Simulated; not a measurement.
# Formation energy of S_i in Li₉S₃N

An S interstitial, placed in a void with 8 neighbours (S_i) in Li₉S₃N (Pm3̄m), in a supercell of 104 atoms, by LDA, at geometries from PBEsol. Formation energies are given with chemical potentials of the pure elements. For S this is the S-rich limit, where the defect costs the least; other conditions shift all charge states alike. The solid line is the lowest formation energy, dotted lines continue each charge state, and the slope is the charge.

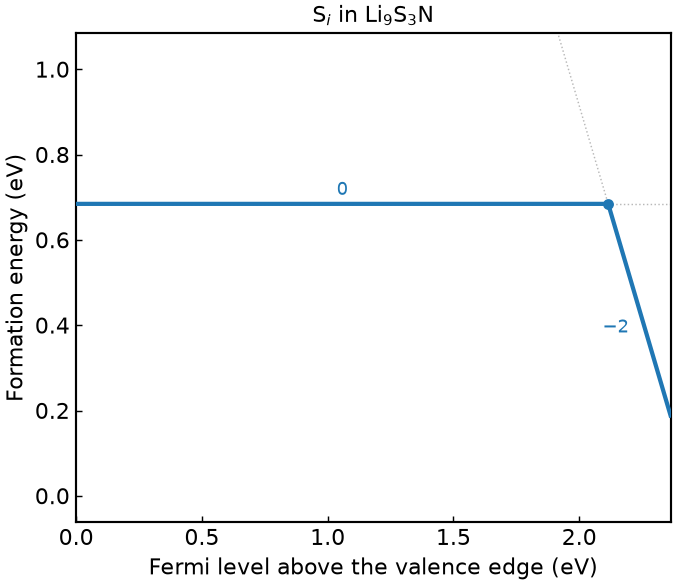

As the Fermi level rises through the gap, the lowest state goes 0 → −2. The transition level is ε(0/−2) = 2.12 eV above the valence edge. −1 is never the lowest state: the defect goes from 0 straight to −2, which is called negative-U behaviour.

| charge state | formation energy at the valence edge (eV) | at the conduction edge (eV) |
| --- | --- | --- |
| +1 | 2.64 | 5.00 |
| 0 | 0.68 | 0.68 |
| −1 | 3.63 | 1.26 |
| −2 | 4.92 | 0.19 |

Charge states from +1 to −2 were run. Only this site was run; in some charge states another one may be lower. Charged states carry corrections for the periodic images and the potential's zero, of up to 0.33 eV. The gap of 2.36 eV is that of LDA, which is as a rule too small; with a hybrid functional levels can move by several tenths of an eV too. Whether Li₉S₃N takes this structure at room conditions isn't tested here.

Unless a measurement is named, the values are calculated.

Measured cost of this study's runs, whether or not they are used above, all on 4 threads of Arm Neoverse V2, shared host:

| run | level | formula | atoms | charge | k-mesh | cutoff | wall time |
| --- | --- | --- | --- | --- | --- | --- | --- |
| SCF | LDA | Li72S25N8 | 105 | -2 | 1×1×1 | 420 eV | 24 s |
| SCF | LDA, spin-polarised | Li72S25N8 | 105 | -1 | 1×1×1 | 420 eV | 74 s |
| SCF | LDA | Li72S25N8 | 105 | 0 | 1×1×1 | 420 eV | 25 s |
| SCF | LDA, spin-polarised | Li72S25N8 | 105 | +1 | 1×1×1 | 420 eV | 94 s |
| SCF | LDA, spin-polarised | Li72S25N8 | 105 | 0 | 1×1×1 | 420 eV | 73 s |
| SCF | LDA | Li9S3N | 104 | 0 | 1×1×1 | 420 eV | 17 s |
| SCF and bands | LDA | Li9S3N | 13 | 0 | 5×5×5 | 420 eV | 3.8 s |
| place-levels (post-processing) | LDA | Li72S25N8 | 105 | 0 | – | – | 0.33 s |

Each time is that of one step. Some steps read the files of earlier runs, which need not all be listed here.
